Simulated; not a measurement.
# The antisite P_B in BP (F-43m) at charge 0, part 2 of 2

Aim: the structure, spin and electronic states of P_B in BP (F-43m) with charge 0. The model is a cell of 64 host atoms with 1 B taken out and 1 P put in.

Plane-wave PAW DFT, HSE06; relaxation and single points of a defect supercell.

So far: Starting point; Relaxation, HSE06.

In doubt: the hybrid run may have settled on a false gap or state (step 2), so the values of those runs are not to be relied on; a hybrid run on one k-point (steps 2, 3), which bears on gaps, levels and energies.

## 2. Relaxation, HSE06 (continued)

Level of this step: plane-wave PAW DFT, HSE06; relaxation of all atoms of a defect supercell.

Relaxation path:

| step | energy less that of the first step (eV) | largest force component (eV/Å) |
| --- | --- | --- |
| 1 | 0.0000 | 3.8559 |
| 2 | -3.4585 | 1.7143 |
| 3 | -3.8614 | 1.4356 |
| 4 | -4.3199 | 0.3659 |
| 5 | -4.3417 | 0.0272 |
| 6 | -4.3417 | 0.0273 |
| 7 | -4.3421 | 0.0024 |

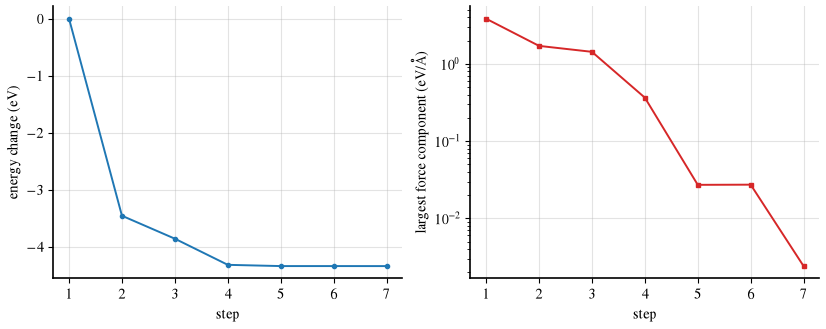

Energy and largest force along the relaxation.

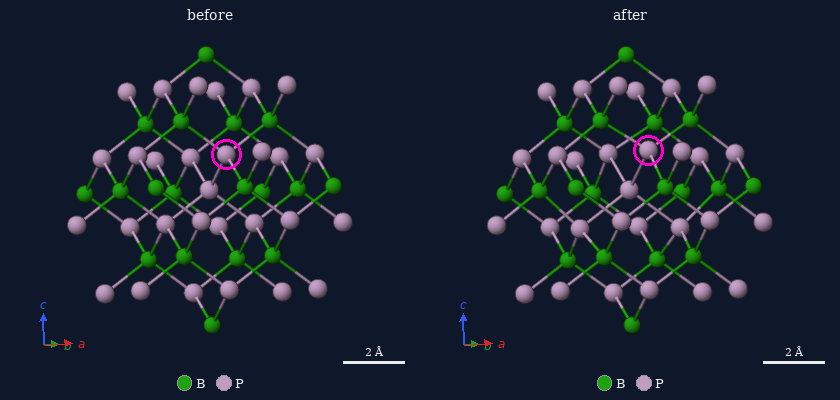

Before and after: the atoms that start within 5 Å of the centre. P46, which moves most, is ringed if it is among them.

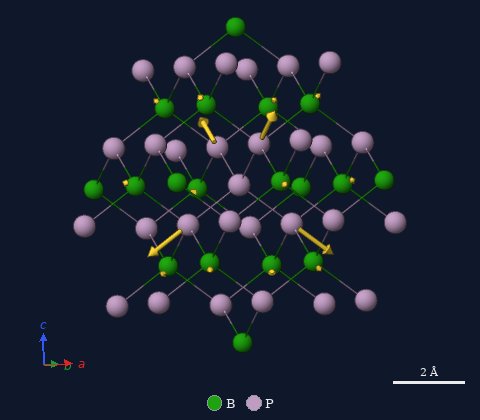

Displacements in the relaxation from the typed sites near the centre, exaggerated, the mean shift taken out; the longest in the cell stands for 0.25 Å.

The atoms that moved most (Å, from the sites as typed, ahead of the random displacement, the mean shift of all atoms taken out):

| atom | dx | dy | dz | length |
| --- | --- | --- | --- | --- |
| P46 | 0.145 | 0.145 | 0.145 | 0.251 |
| P31 | -0.145 | 0.145 | -0.145 | 0.251 |
| P8 | -0.145 | -0.145 | 0.145 | 0.251 |
| P53 | 0.145 | -0.145 | -0.145 | 0.251 |
| B42 | -0.011 | 0.025 | 0.025 | 0.037 |
| B34 | 0.011 | -0.025 | 0.025 | 0.037 |
| B27 | -0.025 | 0.025 | 0.011 | 0.037 |
| B44 | 0.025 | -0.011 | 0.025 | 0.037 |

The largest force component ends at 0.0024 eV/Å, within the tolerance of 0.01 eV/Å. The energy fell by 4.34 eV, counted from the randomly displaced start.

Neighbours of P57 at the end:

| atom | distance (Å) |
| --- | --- |
| P8 | 2.195 |
| P46 | 2.195 |
| P53 | 2.195 |
| P31 | 2.195 |
| B59 | 3.210 |
| B44 | 3.210 |
| B12 | 3.210 |
| B19 | 3.210 |
| B51 | 3.210 |
| B42 | 3.210 |
| B34 | 3.210 |
| B27 | 3.210 |
| B28 | 3.210 |
| B58 | 3.210 |
| B60 | 3.210 |
| B50 | 3.210 |

## 3. Single point

This run also reports how far each state near the gap is spread.

The input, q0.point/input.yaml:

```yaml
crystal:
  checkpoint: "../q0.relax_smeared.run"
  host: checkpoint
basis:
  ecutwfc: 420
  xc_grid: 2
hamiltonian:
  xc: hse06
kpoints:
  mp_grid: { grid: [1, 1, 1] }
scf:
  occupations: { method: fermi_dirac, width: 0.01 }
  max_iter: 60
output:
  forces: true
  eigenvalues: true
  charged_corrections:
    epsilon: 9.3
    static_epsilon: 9.45
    defect_position: [0.5, 0.5, 0.5]
  eigenstates: { localisation: true }
  populations: true
  write_density: true
  write_potential: true
  volumetric_format: npy
checkpoint:
  read: "../q0.relax_smeared.run"
  write: "../q0.point.run"
  compress: false
  write_wavefunctions: false
  write_every: 100000
```

The run is started by

```sh
dft run input.yaml --threads 4 --pin off --max-ram 11304MiB --backend cpu --events-out ev --progress --plain --runs-dir out
```

Numbers of over 12 decimals in the logs are rounded to 6 here.

The program printed:

```text
[...]
Warning: the atoms were moved onto the symmetric positions of the space group found under crystal.symmetry.tolerance 1.0e-5 (fractional; [...]
Warning: at least one further symmetry operation maps every atom of the structure, as the run holds it, onto an atom to within 2.40e-5 (fractional), and is not used: no operation is sought that the atoms, as the run holds them, miss by more than 2.00e-5, [...]
Warning: checkpoint.read: the run can stay near the saved state's solution: 53 site(s) moved relative to the saved geometry (max |Δs| = 5.303e-6 fractional); [...]
crystal.checkpoint: the structure is that of <dir>, a `relax` run, at its step 7: its result, under hse06 at a charge of 0 e; 64 atoms read, 0 with a starting moment; crystal.structure_sha256 for this input is
[...]
Crystal: 64 atoms, lattice volume = 724.303 Å³
Basis set: ecut = 420 eV, 14147 PW (Γ), exchange–correlation on 128×128×128 points (8 copies of the dense FFT grid, shifted against one another)
Bands: 193, of which v1, the nominal top of the filled ones, is band 129 counted from 1 (128 counted from 0)
Symmetry: 2 space group operations
[...]
k-points: 1
[...]
SCF iter   5: F=-29787.101362 eV  HF=-29787.101364 eV  |F-HF|=2.49e-6  |Δ(HF+E_count)|=   1.97e-5  Δρ=1.52e-5  dr2=3.25e-6  ethr=3.33e-8  ⟨swp⟩=4.0  Hψ=365  notcnv=0
SCF 1 stopped early in 5 iterations: F = -29787.101362 eV  dr2 = 3.25e-6
[...]
Frozen-core exchange: fock
SCF iter   1: F=—  HF=-29809.908436 eV  |F-HF|=—  |Δ(HF+E_count)|=         —  Δρ=4.29e-3  dr2=8.19e-2  ethr=1.26e-8  ⟨swp⟩=16.0  Hψ=1441  notcnv=0
[...]
SCF iter   7: F=-29809.948191 eV  HF=-29809.948195 eV  |F-HF|=4.34e-6  |Δ(HF+E_count)|=   1.75e-5  Δρ=2.17e-5  dr2=8.60e-6  ethr=4.13e-9  ⟨swp⟩=3.0  Hψ=457  notcnv=0
SCF 2 stopped early in 7 iterations: F = -29809.948191 eV  dr2 = 8.60e-6
[...]
hybrid outer 1: dexx = +8.896e-2 eV, tail = 2.82e-5 eV
SCF iter   1: F=—  HF=-29809.948058 eV  |F-HF|=—  |Δ(HF+E_count)|=         —  Δρ=1.81e-5  dr2=3.43e-6  ethr=5.46e-8  ⟨swp⟩=8.0  Hψ=536  notcnv=0
[...]
SCF iter   5: F=-29809.948058 eV  HF=-29809.948058 eV  |F-HF|=5.25e-9  |Δ(HF+E_count)|=   1.25e-8  Δρ=8.99e-7  dr2=9.77e-9  ethr=2.45e-11  ⟨swp⟩=3.0  Hψ=333  notcnv=0
SCF 3 converged in 5 iterations: F = -29809.948058 eV  dr2 = 9.77e-9
[...]
Free energy (F): -29809.948058 eV
[...]
Internal energy: -29809.948058 eV  (E = F + TS)
E sigma→0 (E₀):  -29809.948058 eV
Fermi energy:    10.977301 eV
[...]
--- Forces (eV/Å), atoms counted from 1 ---
  atom   1  B      0.00000500     0.00025036     0.00025036
  atom   2  B     -0.00017953    -0.00130297    -0.00058457
  [... 5 atoms left out ...]
  atom   8  P      0.00014664    -0.00072016    -0.00055934
  [... 18 atoms left out ...]
  atom  27  B      0.00037068    -0.00048326     0.00131481
  [... 3 atoms left out ...]
  atom  31  P      0.00014664    -0.00055934    -0.00072016
  [... 10 atoms left out ...]
  atom  42  B     -0.00216225    -0.00124826    -0.00124826
  [... 1 atom left out ...]
  atom  44  B     -0.00073104     0.00054476    -0.00063776
  [... 1 atom left out ...]
  atom  46  P      0.00181664    -0.00107443    -0.00107443
  [... 6 atoms left out ...]
  atom  53  P     -0.00044253     0.00015661     0.00015661
  [... 3 atoms left out ...]
  atom  57  P     -0.00017987    -0.00043080    -0.00043080
  atom  58  B     -0.00022824    -0.00030962     0.00138461
  atom  59  B     -0.00073104    -0.00063776     0.00054476
  [... 5 atoms left out ...]
  max |Σ_I F_I| component: 4.37e-5 eV/Å
--- Band table (eV) ---
[...]
--- Löwdin populations: 64 sites ---
  site symbol       q [e]
     0      B      3.7275
     1      B      3.7139
  [... 5 atoms left out ...]
     7      P      4.2863
  [... 18 atoms left out ...]
    26      B      3.7283
  [... 3 atoms left out ...]
    30      P      4.2863
  [... 10 atoms left out ...]
    41      B      3.7283
  [... 1 atom left out ...]
    43      B      3.7282
  [... 1 atom left out ...]
    45      P      4.2863
  [... 6 atoms left out ...]
    52      P      4.2863
  [... 3 atoms left out ...]
    56      P      4.8309
    57      B      3.7283
    58      B      3.7282
  [... 5 atoms left out ...]
  spilling = 0.009304 (of n_electrons = 258.000000)
```

It took 80 s on 4 threads of Arm Neoverse V1, shared host; peak memory 2.1 GiB.

From eigenstates.tsv, first k-point; energies on the run's zero. The participation number counts the atoms that a state is spread over, of 64; bands count from 0.

| spin | band | energy (eV) | occupation | participation | largest share on | share |
| --- | --- | --- | --- | --- | --- | --- |
| both | 123 | 7.524 | 2.00 | 30.7 | B1 | 0.07 |
| both | 124 | 7.524 | 2.00 | 30.3 | B1 | 0.07 |
| both | 125 | 9.378 | 2.00 | 62.8 | B33 | 0.02 |
| both | 126 | 9.378 | 2.00 | 62.7 | B9 | 0.02 |
| both | 127 | 9.378 | 2.00 | 62.7 | B9 | 0.02 |
| both | 128 | 10.481 | 2.00 | 37.3 | P8 | 0.06 |
| both | 129 | 11.481 | 0.00 | 60.8 | P57 | 0.03 |
| both | 130 | 11.481 | 0.00 | 60.8 | P57 | 0.03 |
| both | 131 | 11.512 | 0.00 | 28.5 | P57 | 0.13 |
| both | 132 | 11.512 | 0.00 | 29.5 | P57 | 0.13 |
| both | 133 | 11.512 | 0.00 | 29.5 | P57 | 0.13 |

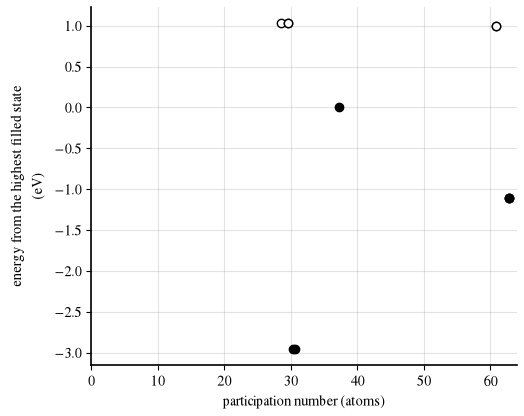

States next to the filling edge at the first k-point: energy against spread. Filled marks are occupied, open marks empty.

Under HSE06 at the zone centre alone, the highest filled state is spread over 37 of 64 atoms, and the lowest empty one, 1.00 eV above it, is spread over 61 of 64 atoms.

Valence electrons by atom (Löwdin), nearest atoms first, with the excess over far atoms of the same element, which can also hold differences between inequivalent host sites (the log counts sites from 0):

| atom | distance from the centre (Å) | electrons | excess |
| --- | --- | --- | --- |
| P57 | 0.00 | 4.831 | 0.617 |
| P46 | 2.19 | 4.286 | 0.072 |
| P31 | 2.19 | 4.286 | 0.072 |
| P53 | 2.20 | 4.286 | 0.072 |
| P8 | 2.20 | 4.286 | 0.072 |
| B59 | 3.21 | 3.728 | 0.004 |
| B42 | 3.21 | 3.728 | 0.004 |
| B58 | 3.21 | 3.728 | 0.004 |

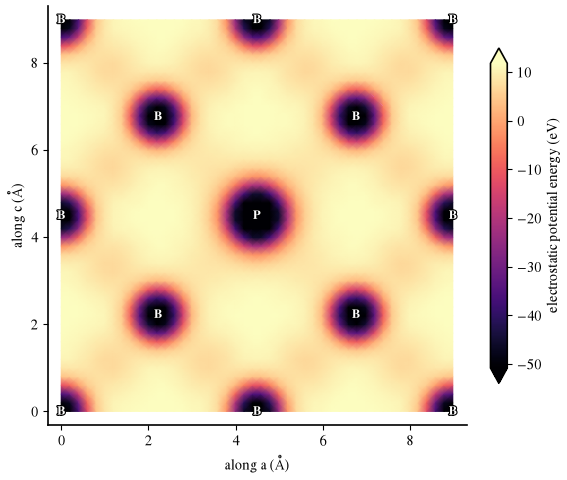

Electrostatic potential energy in the ac plane at fractional y = 0.500, through the centre, with atoms of B and P within 0.45 Å of it. With pseudopotentials it is smooth inside the atoms' cores, unlike the true potential.

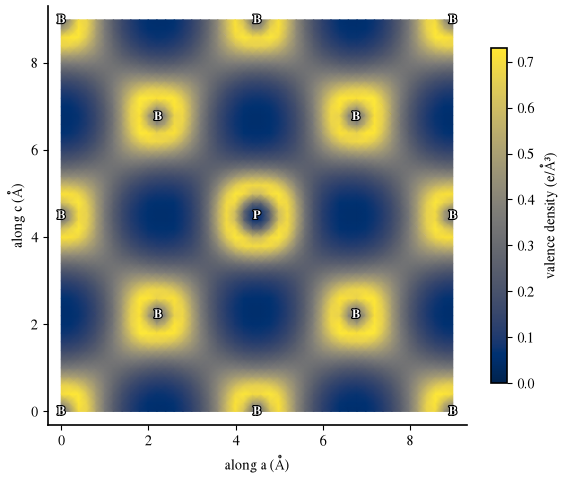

Valence density in the ac plane at fractional y = 0.500, through the centre, with atoms of B and P within 0.45 Å of it. It is the smooth field of the valence electrons, not physical close to the nuclei.

From the caveats of place-levels on the HSE06 run of this state at the zone centre alone, each cut to its opening words:

- charge 0: its only k-point is the zone centre, where a defect's energies can be off by tenths of an eV or more
- charge 0: flagged: gap may close across zone

## 4. Summary of results

| Item | Value |
| --- | --- |
| charge | 0 |
| total moment | none, the run has no spin polarisation |
| energy gained in the first finished relaxation of this state as set up | 4.34 eV, from the randomly displaced start |
| largest displacement from the ideal sites | 0.25 Å |
| neighbours of P57 | P 2.19, P 2.20, P 2.20, P 2.20, B 3.21, B 3.21, B 3.21, B 3.21, B 3.21, B 3.21, B 3.21, B 3.21, B 3.21, B 3.21 Å |
| move of P57 off its site | 0.00 Å |
| highest filled state at the first k-point | spread over 37 of 64 atoms |
| lowest empty state at the first k-point | 1.00 eV above it, spread over 61 of 64 atoms |

**Reading.** At charge 0 the cell relaxes by 4.34 eV from its start (a figure that depends in part on that start) in its first finished relaxation; after the last one (HSE06) atoms stand up to 0.25 Å from the ideal sites; at the first k-point the highest filled state is spread over 37 of 64 atoms and the lowest empty one lies 1.00 eV above it. place-levels (HSE06) holds charge 0 at 0 μB (lowest) and 2 μB (0.43 eV over the lowest). The energy fell by 4.342 eV from the randomly displaced start; against the sites as typed, P46 ends farthest off, by 0.25 Å, once the mean shift is taken out. What this leaves open: sampling at the zone centre alone can move energies of charged and open-shell states by tenths of an eV or more in cells of this size; the images are only 9.0 Å apart.

[Logs are printed without paths, hosts, clocks, repeated set-up lines and the standing remarks that a program may print on its own settings, such as how far it seeks lower states.]

[Hosts, paths, dates, database ids (printed as entryN), source tags and the programs' standing remarks are cut or masked in the printed files.]

[A defect's name tells the site on which it was built; relaxed atoms can leave that site.]

[For some hosts the program warned that the k-mesh of the response run may be too coarse for force constants and the static dielectric constant; such warnings are not shown here.]
